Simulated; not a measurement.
# Geometry relaxation of MgGa23N24 (charge +1) (part 1 of 4)

The run: geometry relaxation of MgGa23N24 (defect cell, 48 atoms in the cell, total charge +1). Method and program: DFT PBE, scalar-relativistic, plane waves, PAW, no spin polarisation.

The structure derives from an entry of the Crystallography Open Database.

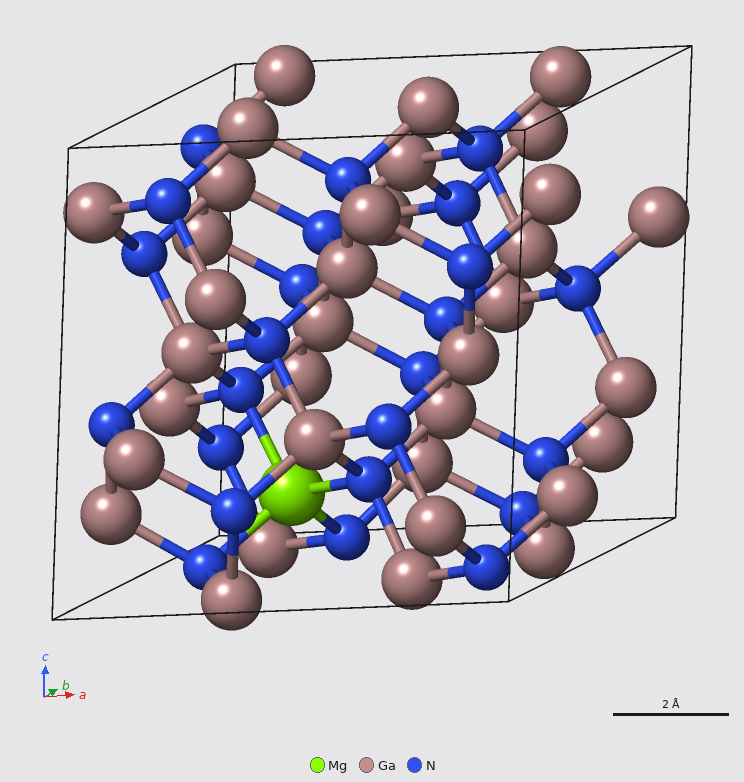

Fig. 1: The input geometry (ball-and-stick view of the cell of the calculation, seen slightly off an axis).

Results in brief:

| quantity | value |
| --- | --- |
| outcome | converged |
| electrons treated | 428 |
| free energy | −98178.7063 eV |
| Fermi energy | 8.879 eV |
| gap on the k-point mesh | none (metallic) |
| final volume | 564.39 Å³ |
| largest force (length of the vector) at the end | 0.011 eV/Å |
| hardware | 8 threads of Intel Xeon (Sapphire Rapids), 64 GiB of memory available, shared host |
| wall time | 84 s (CPU time 10 min) |
| peak memory | 3.1 GiB |

The input:
```yaml
crystal:
  lattice:
    - [3.2184289238, -5.5744824166, -5.2430304959]
    - [-6.4368578476, 0.0, -5.2430304959]
    - [3.2184289238, 5.5744824166, -5.2430304959]
  atoms:
    - { symbol: Mg, position: [0.335032424, 0.5017902824, 0.1681151332] }
    - { symbol: Ga, position: [0.0004337695, 0.1673895098, 0.8335172888] }
    - { symbol: Ga, position: [0.6667225421, 0.3328242977, 0.0014604735] }
    - { symbol: Ga, position: [0.168340032, 0.8337712932, -0.0010619594] }
    - { symbol: Ga, position: [0.1658327083, 0.3353712186, 0.4999120783] }
    - { symbol: Ga, position: [0.8341458735, 0.0001490287, 0.1668252981] }
    - { symbol: Ga, position: [0.49977939, 0.6688252542, 0.8341652031] }
    - { symbol: Ga, position: [0.8331996596, 0.500684171, 0.6672546185] }
    - { symbol: Ga, position: [0.5017310564, 0.1680402367, 0.3329787924] }
    - { symbol: Ga, position: [0.3336620813, 0.0011259783, 0.6663109216] }
    - { symbol: Ga, position: [0.0010841282, 0.6668509774, 0.3349459044] }
    - { symbol: Ga, position: [0.6659293527, 0.8329475855, 0.4990934874] }
    - { symbol: Ga, position: [0.6678161055, 0.4985531491, 0.3325206021] }
    - { symbol: Ga, position: [0.3315728616, 0.1681034877, -0.0002513991] }
    - { symbol: Ga, position: [0.0011764698, 0.3336135431, 0.164718182] }
    - { symbol: Ga, position: [0.4993400306, 0.834832574, 0.1646620508] }
    - { symbol: Ga, position: [0.500025638, 0.3342871051, 0.6671884993] }
    - { symbol: Ga, position: [0.1673123337, 0.0010545887, 0.3331828825] }
    - { symbol: Ga, position: [0.8340808513, 0.6670750308, 0.0003996642] }
    - { symbol: Ga, position: [0.1666370069, 0.4986024441, 0.8342694642] }
    - { symbol: Ga, position: [0.8335288205, 0.1670337069, 0.5000523098] }
    - { symbol: Ga, position: [0.6668796893, 0.0005174082, 0.83314956] }
    - { symbol: Ga, position: [0.3315258869, 0.6663966965, 0.5009685345] }
    - { symbol: Ga, position: [7.37797e-05, 0.8338854283, 0.6666611008] }
    - { symbol: "N", position: [0.5405732889, 0.7075991871, 0.37371797] }
    - { symbol: "N", position: [0.2012224737, 0.3687394599, 0.0379603169] }
    - { symbol: "N", position: [0.875985577, 0.5423881096, 0.2081577204] }
    - { symbol: "N", position: [0.3750263522, 0.0429767893, 0.2084936929] }
    - { symbol: "N", position: [0.3753662658, 0.5420363856, 0.7091001793] }
    - { symbol: "N", position: [0.0408932906, 0.2083856456, 0.3743050769] }
    - { symbol: "N", position: [0.7092232437, 0.8753422413, 0.0411037306] }
    - { symbol: "N", position: [0.041397869, 0.7081628436, 0.8740321925] }
    - { symbol: "N", position: [0.7083250979, 0.3749639374, 0.5423800426] }
    - { symbol: "N", position: [0.5411521914, 0.2078939758, 0.8745047276] }
    - { symbol: "N", position: [0.2079635027, 0.8762374351, 0.5414601037] }
    - { symbol: "N", position: [0.8747396104, 0.041734517, 0.7078843312] }
    - { symbol: "N", position: [0.549693312, 0.3737293972, 0.2101981117] }
    - { symbol: "N", position: [0.2074150666, 0.0416961431, 0.8727708128] }
    - { symbol: "N", position: [0.8747023801, 0.2066459752, 0.0405419412] }
    - { symbol: "N", position: [0.38055875, 0.7217811585, 0.0315243854] }
    - { symbol: "N", position: [0.3746764112, 0.2090379351, 0.5412607443] }
    - { symbol: "N", position: [0.0420541918, 0.8751214188, 0.2078158864] }
    - { symbol: "N", position: [0.7081100749, 0.5417089581, 0.8751733237] }
    - { symbol: "N", position: [0.0396536613, 0.3744353531, 0.7078333795] }
    - { symbol: "N", position: [0.7090693055, 0.0399444997, 0.3752709086] }
    - { symbol: "N", position: [0.5421182178, 0.8760893575, 0.7060747979] }
    - { symbol: "N", position: [0.2017849566, 0.5421671875, 0.3832756666] }
    - { symbol: "N", position: [0.872946649, 0.70912838, 0.5422191703] }
  host:
    lattice:
      - [3.2184289238, 0.0, 0.0]
      - [-1.6092144619, 2.7872412083, 0.0]
      - [0.0, 0.0, 5.2430304959]
    atoms:
      - { symbol: Ga, position: [0.3333333333, 0.6666666667, -0.000868312] }
      - { symbol: Ga, position: [0.6666666667, 0.3333333333, 0.499131688] }
      - { symbol: "N", position: [0.3333333333, 0.6666666667, 0.375868312] }
      - { symbol: "N", position: [0.6666666667, 0.3333333333, 0.875868312] }
total_charge: 1
basis:
  ecutwfc: 420
  xc_grid: 2
kpoints:
  mp_grid: { grid: [2, 2, 2], shift: [0.5, 0.5, 0.5] }
hamiltonian:
  xc: pbe
scf:
  occupations: { method: gaussian, width: 0.01 }
output:
  forces: true
  stress: false
  eigenvalues: true
  charged_corrections:
    defect_position: [0.33362277, 0.50028944, 0.1669561]
    epsilon: [[10.494, 0.0, 0.0], [0.0, 10.494, 0.0], [0.0, 0.0, 11.691]]
  write_density: true
  write_potential: true
  elf: true
  volumetric_format: npy
relax:
  adjacent_minimum: "off"
  f_tol: 0.025
  max_steps: 60
```

Launched with:
```bash
dft run input.yaml --threads 8 --pin off --max-ram 22528MiB --backend cpu --events-out ev --progress --plain --runs-dir out
```

Output:
```
Engine: dft, x86_64-unknown-linux-gnu
Pseudopotentials: kind: paw
Pseudopotential: Mg, paw, valence charge 10, recommended cutoff 420 eV (normal), Mg.paw
Pseudopotential: Ga, paw, valence charge 13, recommended cutoff 420 eV (normal), Ga.paw
Pseudopotential: N, paw, valence charge 5, recommended cutoff 420 eV (normal), N.paw
Functional definition: PBE
  parameter kappa = 0.804
  parameter beta = 0.06672455060314922
  exchange = pbe_x(kappa = kappa, mu = beta*pi^2/3)
  correlation = pbe_c(beta = beta)
Crystal: 48 atoms, lattice volume = 564.394 Å³
Basis set: ecut = 420 eV, 11057 PW (Γ), exchange–correlation on 120×120×120 points (8 copies of the dense FFT grid, shifted against one another)
Bands: 262, of which v1, the nominal top of the filled ones, is band 214 counted from 1 (213 counted from 0)
Symmetry: 1 space group operations
Space group: P1 (ITA 1), of the structure as read, at distance tolerance 8.3e-5 Å
k-points: 4 of 8 (time reversal used)
Non-local potential: Mg, projectors of the file, l = 0: 3, l = 1: 2, l = 2: 1
Non-local potential: Ga, projectors of the file, l = 0: 2, l = 1: 2, l = 2: 3, l = 3: 1
Non-local potential: N, projectors of the file, l = 0: 2, l = 1: 2, l = 2: 1
PAW form: soft (Blöchl's): semilocal exchange-correlation on the pseudo side does not see the compensation charge
PAW one-centre angular grid: Mg, 110 points (default); XC on 64 Gauss nodes
PAW one-centre angular grid: Ga, 590 points (default); XC on 64 Gauss nodes
PAW one-centre angular grid: N, 110 points (default); XC on 64 Gauss nodes
Initial density: superposition of atomic densities (neutral atoms scaled as one to the charged cell's electrons: chi_scale 0, normalization atom), corrected by the library's trained network
Initial wavefunctions: pseudopotential atomic-orbital guess
Functional: x = pbe(κ = 0.804, μ = 0.2195149727645171), c = pbe(β = 0.06672455060314922)
SCF iter   1: F=—  HF=-98178.863510 eV  |F-HF|=—  |Δ(HF+E_count)|=         —  Δρ=1.13e-2  dr2=7.02e-1  ethr=1.77e-3  ⟨swp⟩=6.0  Hψ=4360  notcnv=0  defer=18
preconditioner: auto → LDOS  [metal: Δε(μ)=0.004 eV  Ē_g=16.453 eV  σ=0.010 eV  W_gap=0.25  n_scr=166 (ndim 8)  ℏωp=32.0 eV  f_vac=0.010  D(μ)=63.06/eV (n_scr^D=840)  β→1.0]
SCF iter   2: F=—  HF=-98178.733848 eV  |F-HF|=—  |Δ(HF+E_count)|=   1.30e-1  Δρ=7.49e-3  dr2=3.29e-1  ethr=1.64e-4  ⟨swp⟩=2.0  Hψ=2087  notcnv=0  defer=165
SCF iter   3: F=—  HF=-98178.712027 eV  |F-HF|=—  |Δ(HF+E_count)|=   2.18e-2  Δρ=5.35e-3  dr2=2.58e-1  ethr=7.68e-5  ⟨swp⟩=2.0  Hψ=1730  notcnv=0  defer=165
SCF iter   4: F=—  HF=-98178.690522 eV  |F-HF|=—  |Δ(HF+E_count)|=   2.15e-2  Δρ=4.41e-3  dr2=1.93e-1  ethr=6.02e-5  ⟨swp⟩=2.0  Hψ=896  notcnv=0  defer=165
SCF iter   5: F=—  HF=-98178.678098 eV  |F-HF|=—  |Δ(HF+E_count)|=   1.24e-2  Δρ=3.22e-3  dr2=1.09e-1  ethr=4.51e-5  ⟨swp⟩=2.0  Hψ=908  notcnv=0  defer=165
SCF iter   6: F=—  HF=-98178.674477 eV  |F-HF|=—  |Δ(HF+E_count)|=   3.62e-3  Δρ=2.60e-3  dr2=7.23e-2  ethr=2.54e-5  ⟨swp⟩=2.0  Hψ=908  notcnv=0  defer=165
SCF iter   7: F=—  HF=-98178.670099 eV  |F-HF|=—  |Δ(HF+E_count)|=   4.38e-3  Δρ=2.00e-3  dr2=4.24e-2  ethr=1.69e-5  ⟨swp⟩=2.0  Hψ=908  notcnv=0  defer=165
SCF iter   8: F=—  HF=-98178.667992 eV  |F-HF|=—  |Δ(HF+E_count)|=   2.11e-3  Δρ=1.47e-3  dr2=2.15e-2  ethr=9.91e-6  ⟨swp⟩=2.0  Hψ=908  notcnv=0  defer=165
SCF iter   9: F=—  HF=-98178.666475 eV  |F-HF|=—  |Δ(HF+E_count)|=   1.52e-3  Δρ=1.10e-3  dr2=1.09e-2  ethr=5.01e-6  ⟨swp⟩=2.5  Hψ=1089  notcnv=0  defer=165
SCF iter  10: F=—  HF=-98178.665094 eV  |F-HF|=—  |Δ(HF+E_count)|=   1.38e-3  Δρ=7.80e-4  dr2=7.47e-3  ethr=2.55e-6  ⟨swp⟩=1.0  Hψ=1048  notcnv=0  defer=165
SCF iter  11: F=—  HF=-98178.664792 eV  |F-HF|=—  |Δ(HF+E_count)|=   3.02e-4  Δρ=6.87e-4  dr2=5.55e-3  ethr=1.74e-6  ⟨swp⟩=1.0  Hψ=883  notcnv=0  defer=165
SCF iter  12: F=—  HF=-98178.664306 eV  |F-HF|=—  |Δ(HF+E_count)|=   4.87e-4  Δρ=4.66e-4  dr2=2.24e-3  ethr=1.30e-6  ⟨swp⟩=3.0  Hψ=1296  notcnv=0  defer=165
SCF iter  13: F=—  HF=-98178.664227 eV  |F-HF|=—  |Δ(HF+E_count)|=   7.92e-5  Δρ=4.08e-4  dr2=1.68e-3  ethr=5.24e-7  ⟨swp⟩=1.0  Hψ=883  notcnv=0  defer=165
SCF iter  14: F=—  HF=-98178.664166 eV  |F-HF|=—  |Δ(HF+E_count)|=   6.04e-5  Δρ=3.54e-4  dr2=1.22e-3  ethr=3.93e-7  ⟨swp⟩=1.0  Hψ=883  notcnv=0  defer=165
SCF iter  15: F=—  HF=-98178.664053 eV  |F-HF|=—  |Δ(HF+E_count)|=   1.13e-4  Δρ=2.77e-4  dr2=5.95e-4  ethr=2.85e-7  ⟨swp⟩=2.0  Hψ=887  notcnv=0  defer=165
SCF iter  16: F=—  HF=-98178.664002 eV  |F-HF|=—  |Δ(HF+E_count)|=   5.17e-5  Δρ=1.79e-4  dr2=2.59e-4  ethr=1.39e-7  ⟨swp⟩=3.0  Hψ=1630  notcnv=0  defer=165
SCF iter  17: F=—  HF=-98178.664002 eV  |F-HF|=—  |Δ(HF+E_count)|=   1.93e-7  Δρ=1.51e-4  dr2=1.79e-4  ethr=6.06e-8  ⟨swp⟩=2.0  Hψ=887  notcnv=0  defer=165
SCF iter  18: F=—  HF=-98178.663993 eV  |F-HF|=—  |Δ(HF+E_count)|=   8.44e-6  Δρ=1.07e-4  dr2=1.26e-4  ethr=4.19e-8  ⟨swp⟩=1.0  Hψ=883  notcnv=0  defer=165
SCF iter  19: F=—  HF=-98178.663987 eV  |F-HF|=—  |Δ(HF+E_count)|=   5.88e-6  Δρ=8.96e-5  dr2=9.09e-5  ethr=2.94e-8  ⟨swp⟩=1.0  Hψ=883  notcnv=0  defer=165
SCF iter  20: F=—  HF=-98178.663983 eV  |F-HF|=—  |Δ(HF+E_count)|=   4.49e-6  Δρ=8.56e-5  dr2=6.08e-5  ethr=2.12e-8  ⟨swp⟩=1.2  Hψ=884  notcnv=0  defer=165
SCF iter  21: F=—  HF=-98178.663978 eV  |F-HF|=—  |Δ(HF+E_count)|=   5.10e-6  Δρ=5.72e-5  dr2=3.29e-5  ethr=1.42e-8  ⟨swp⟩=2.0  Hψ=887  notcnv=0  defer=165
SCF iter  22: F=—  HF=-98178.663975 eV  |F-HF|=—  |Δ(HF+E_count)|=   2.36e-6  Δρ=4.28e-5  dr2=1.60e-5  ethr=7.69e-9  ⟨swp⟩=2.0  Hψ=923  notcnv=0  defer=165
SCF iter  23: F=-98178.663967 eV  HF=-98178.663974 eV  |F-HF|=7.05e-6  |Δ(HF+E_count)|=   1.69e-6  Δρ=3.23e-5  dr2=8.06e-6  ethr=3.65e-9  ⟨swp⟩=14.2  Hψ=9602  notcnv=0
SCF 1 converged in 23 iterations: F = -98178.663967 eV  dr2 = 8.06e-6
  greatest PAW one-centre occupation: 1.000 electrons in one spin orbital (limit 2), on the Mg atom at site 0 (counted from 0), in its partial waves of l = 0
relax step   1: F+E_penalty+E_count = -98178.66396656 eV  Δ(F+E_penalty+E_count) = +0.000e0 eV  max|allowed force component| = 6.916e-1 eV/Å  Δτ_max = 0.0000 Å  (23 SCF iters, dr2 threshold 1.56e-5 eV, accepted)
Initial density: handed on by an earlier stage of this run
Initial wavefunctions: those handed on with the density
iter 1 solved again at ethr=1.57e-6 eV; its pass at ethr=3.10e-3 eV (dr2=6.71e-3 eV) is discarded
SCF iter   1: F=—  HF=-98178.696079 eV  |F-HF|=—  |Δ(HF+E_count)|=         —  Δρ=1.36e-3  dr2=6.93e-3  ethr=1.57e-6  ⟨swp⟩=2.0  Hψ=2564  notcnv=0  defer=165
preconditioner: auto → LDOS  [metal: Δε(μ)=0.001 eV  Ē_g=16.245 eV  σ=0.010 eV  W_gap=0.08  n_scr=166 (ndim 8)  ℏωp=32.0 eV  f_vac=0.012  D(μ)=128.66/eV (n_scr^D=2548)  β→1.0]
SCF iter   2: F=—  HF=-98178.694125 eV  |F-HF|=—  |Δ(HF+E_count)|=   1.95e-3  Δρ=1.05e-3  dr2=3.09e-3  ethr=1.57e-6  ⟨swp⟩=2.0  Hψ=1766  notcnv=0  defer=165
SCF iter   3: F=—  HF=-98178.693747 eV  |F-HF|=—  |Δ(HF+E_count)|=   3.78e-4  Δρ=5.19e-4  dr2=1.28e-3  ethr=7.22e-7  ⟨swp⟩=2.0  Hψ=1645  notcnv=0  defer=165
SCF iter   4: F=—  HF=-98178.693689 eV  |F-HF|=—  |Δ(HF+E_count)|=   5.79e-5  Δρ=2.50e-4  dr2=6.25e-4  ethr=2.98e-7  ⟨swp⟩=1.0  Hψ=883  notcnv=0  defer=165
SCF iter   5: F=—  HF=-98178.693671 eV  |F-HF|=—  |Δ(HF+E_count)|=   1.77e-5  Δρ=2.21e-4  dr2=4.73e-4  ethr=1.46e-7  ⟨swp⟩=1.0  Hψ=883  notcnv=0  defer=165
SCF iter   6: F=—  HF=-98178.693636 eV  |F-HF|=—  |Δ(HF+E_count)|=   3.58e-5  Δρ=1.72e-4  dr2=2.56e-4  ethr=1.11e-7  ⟨swp⟩=1.0  Hψ=883  notcnv=0  defer=165
SCF iter   7: F=—  HF=-98178.693615 eV  |F-HF|=—  |Δ(HF+E_count)|=   2.04e-5  Δρ=1.22e-4  dr2=1.48e-4  ethr=5.98e-8  ⟨swp⟩=1.0  Hψ=883  notcnv=0  defer=165
SCF iter   8: F=—  HF=-98178.693614 eV  |F-HF|=—  |Δ(HF+E_count)|=   1.16e-6  Δρ=9.04e-5  dr2=8.66e-5  ethr=3.45e-8  ⟨swp⟩=1.0  Hψ=883  notcnv=0  defer=165
SCF iter   9: F=—  HF=-98178.693610 eV  |F-HF|=—  |Δ(HF+E_count)|=   4.47e-6  Δρ=6.85e-5  dr2=4.99e-5  ethr=2.02e-8  ⟨swp⟩=1.0  Hψ=883  notcnv=0  defer=165
SCF iter  10: F=-98178.693591 eV  HF=-98178.693603 eV  |F-HF|=1.17e-5  |Δ(HF+E_count)|=   6.70e-6  Δρ=4.01e-5  dr2=1.50e-5  ethr=6.98e-9  ⟨swp⟩=15.0  Hψ=9578  notcnv=0
SCF 2 converged in 10 iterations: F = -98178.693591 eV  dr2 = 1.50e-5
relax step   2: F+E_penalty+E_count = -98178.69359127 eV  Δ(F+E_penalty+E_count) = -2.962e-2 eV  max|allowed force component| = 3.478e-1 eV/Å  Δτ_max = 0.0281 Å  (10 SCF iters, dr2 threshold 2.99e-5 eV, accepted)
SCF iter   1: F=—  HF=-98178.710523 eV  |F-HF|=—  |Δ(HF+E_count)|=         —  Δρ=1.90e-3  dr2=1.88e-2  ethr=9.28e-6  ⟨swp⟩=3.0  Hψ=2144  notcnv=0  defer=165
preconditioner: auto → LDOS  [metal: Δε(μ)=0.003 eV  Ē_g=16.244 eV  σ=0.010 eV  W_gap=0.17  n_scr=166 (ndim 8)  ℏωp=32.0 eV  f_vac=0.012  D(μ)=108.05/eV (n_scr^D=1946)  β→1.0]
SCF iter   2: F=—  HF=-98178.709452 eV  |F-HF|=—  |Δ(HF+E_count)|=   1.07e-3  Δρ=1.84e-3  dr2=9.69e-3  ethr=4.39e-6  ⟨swp⟩=2.0  Hψ=2087  notcnv=0  defer=165
SCF iter   3: F=—  HF=-98178.707834 eV  |F-HF|=—  |Δ(HF+E_count)|=   1.62e-3  Δρ=8.61e-4  dr2=6.22e-3  ethr=2.26e-6  ⟨swp⟩=2.0  Hψ=1762  notcnv=0  defer=165
SCF iter   4: F=—  HF=-98178.706830 eV  |F-HF|=—  |Δ(HF+E_count)|=   1.00e-3  Δρ=6.95e-4  dr2=4.92e-3  ethr=1.45e-6  ⟨swp⟩=1.0  Hψ=883  notcnv=0  defer=165
SCF iter   5: F=—  HF=-98178.706661 eV  |F-HF|=—  |Δ(HF+E_count)|=   1.69e-4  Δρ=5.36e-4  dr2=3.20e-3  ethr=1.15e-6  ⟨swp⟩=1.0  Hψ=883  notcnv=0  defer=165
SCF iter   6: F=—  HF=-98178.706415 eV  |F-HF|=—  |Δ(HF+E_count)|=   2.46e-4  Δρ=3.18e-4  dr2=1.12e-3  ethr=7.47e-7  ⟨swp⟩=1.2  Hψ=884  notcnv=0  defer=165
SCF iter   7: F=—  HF=-98178.706368 eV  |F-HF|=—  |Δ(HF+E_count)|=   4.74e-5  Δρ=1.98e-4  dr2=4.71e-4  ethr=2.61e-7  ⟨swp⟩=1.0  Hψ=883  notcnv=0  defer=165
SCF iter   8: F=—  HF=-98178.706369 eV  |F-HF|=—  |Δ(HF+E_count)|=   1.36e-6  Δρ=1.48e-4  dr2=2.69e-4  ethr=1.10e-7  ⟨swp⟩=1.0  Hψ=883  notcnv=0  defer=165
SCF iter   9: F=—  HF=-98178.706343 eV  |F-HF|=—  |Δ(HF+E_count)|=   2.59e-5  Δρ=1.03e-4  dr2=1.33e-4  ethr=6.28e-8  ⟨swp⟩=1.0  Hψ=883  notcnv=0  defer=165
SCF iter  10: F=—  HF=-98178.706334 eV  |F-HF|=—  |Δ(HF+E_count)|=   9.07e-6  Δρ=7.37e-5  dr2=5.73e-5  ethr=3.12e-8  ⟨swp⟩=2.8  Hψ=1264  notcnv=0  defer=165
SCF iter  11: F=—  HF=-98178.706331 eV  |F-HF|=—  |Δ(HF+E_count)|=   3.55e-6  Δρ=5.24e-5  dr2=3.60e-5  ethr=1.34e-8  ⟨swp⟩=3.0  Hψ=1910  notcnv=0  defer=165
SCF iter  12: F=—  HF=-98178.706330 eV  |F-HF|=—  |Δ(HF+E_count)|=   4.74e-7  Δρ=4.36e-5  dr2=2.88e-5  ethr=8.41e-9  ⟨swp⟩=1.0  Hψ=883  notcnv=0  defer=165
SCF iter  13: F=—  HF=-98178.706329 eV  |F-HF|=—  |Δ(HF+E_count)|=   1.45e-6  Δρ=3.81e-5  dr2=2.01e-5  ethr=6.74e-9  ⟨swp⟩=1.0  Hψ=883  notcnv=0  defer=165
SCF iter  14: F=-98178.706321 eV  HF=-98178.706326 eV  |F-HF|=5.47e-6  |Δ(HF+E_count)|=   2.32e-6  Δρ=2.75e-5  dr2=6.36e-6  ethr=1.77e-9  ⟨swp⟩=13.5  Hψ=8183  notcnv=0
SCF 3 converged in 14 iterations: F = -98178.706321 eV  dr2 = 6.36e-6
relax step   3: F+E_penalty+E_count = -98178.70632079 eV  Δ(F+E_penalty+E_count) = -1.273e-2 eV  max|allowed force component| = 1.040e-2 eV/Å  Δτ_max = 0.0197 Å  (14 SCF iters, dr2 threshold 7.56e-6 eV, accepted)
iter 1 solved again at ethr=1.50e-9 eV; its pass at ethr=3.10e-3 eV (dr2=6.42e-6 eV) is discarded
SCF iter   1: F=—  HF=-98178.707162 eV  |F-HF|=—  |Δ(HF+E_count)|=         —  Δρ=2.77e-5  dr2=6.42e-6  ethr=1.50e-9  ⟨swp⟩=1.0  Hψ=2448  notcnv=0
preconditioner: auto → LDOS  [metal: Δε(μ)=0.008 eV  Ē_g=16.221 eV  σ=0.010 eV  W_gap=0.39  n_scr=166 (ndim 8)  ℏωp=32.0 eV  f_vac=0.012  D(μ)=130.81/eV (n_scr^D=2632)  β→1.0]
SCF iter   2: F=—  HF=-98178.706326 eV  |F-HF|=—  |Δ(HF+E_count)|=   8.36e-4  Δρ=2.84e-5  dr2=6.30e-6  ethr=1.50e-9  ⟨swp⟩=2.5  Hψ=1709  notcnv=0
SCF iter   3: F=—  HF=-98178.706326 eV  |F-HF|=—  |Δ(HF+E_count)|=   1.87e-7  Δρ=2.06e-5  dr2=4.95e-6  ethr=1.47e-9  ⟨swp⟩=1.0  Hψ=883  notcnv=0
SCF iter   4: F=—  HF=-98178.706326 eV  |F-HF|=—  |Δ(HF+E_count)|=   2.55e-7  Δρ=1.79e-5  dr2=3.32e-6  ethr=1.16e-9  ⟨swp⟩=1.0  Hψ=883  notcnv=0
SCF iter   5: F=—  HF=-98178.706326 eV  |F-HF|=—  |Δ(HF+E_count)|=   3.81e-7  Δρ=1.27e-5  dr2=1.69e-6  ethr=7.76e-10  ⟨swp⟩=1.0  Hψ=883  notcnv=0
SCF iter   6: F=—  HF=-98178.706326 eV  |F-HF|=—  |Δ(HF+E_count)|=   8.44e-9  Δρ=1.03e-5  dr2=9.84e-7  ethr=3.95e-10  ⟨swp⟩=2.0  Hψ=889  notcnv=0
SCF iter   7: F=—  HF=-98178.706326 eV  |F-HF|=—  |Δ(HF+E_count)|=   4.31e-8  Δρ=6.95e-6  dr2=5.50e-7  ethr=2.30e-10  ⟨swp⟩=1.0  Hψ=883  notcnv=0
SCF iter   8: F=—  HF=-98178.706326 eV  |F-HF|=—  |Δ(HF+E_count)|=   5.17e-8  Δρ=4.70e-6  dr2=2.64e-7  ethr=1.29e-10  ⟨swp⟩=1.0  Hψ=883  notcnv=0
SCF iter   9: F=-98178.706325 eV  HF=-98178.706325 eV  |F-HF|=5.37e-8  |Δ(HF+E_count)|=   3.13e-8  Δρ=3.04e-6  dr2=7.61e-8  ethr=2.34e-11  ⟨swp⟩=7.0  Hψ=6487  notcnv=0
SCF 4 converged in 9 iterations: F = -98178.706325 eV  dr2 = 7.61e-8
relax step   4: F+E_penalty+E_count = -98178.70632542 eV  Δ(F+E_penalty+E_count) = -4.626e-6 eV  max|allowed force component| = 1.066e-2 eV/Å  Δτ_max = 0.0000 Å  (9 SCF iters, accepted)
```

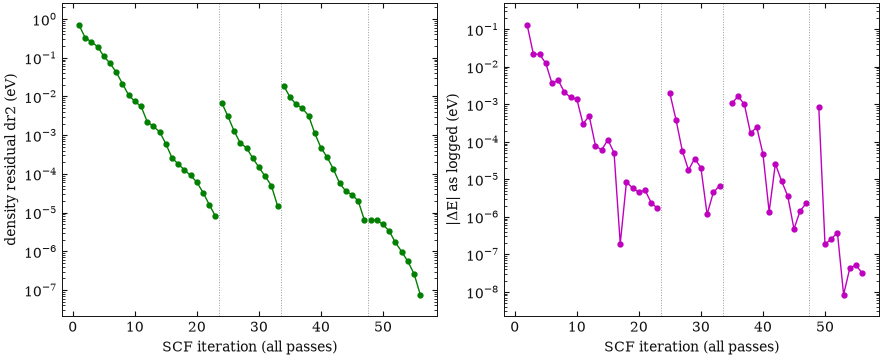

Fig. 2: Convergence of the self-consistent field: density residual dr2 and size of the energy change against the SCF iteration. The dotted lines part the SCF passes of the relaxation: geometry steps, rejected trials and re-solves on a re-selected basis. The passes take 23, 10, 14 and 9 iterations.
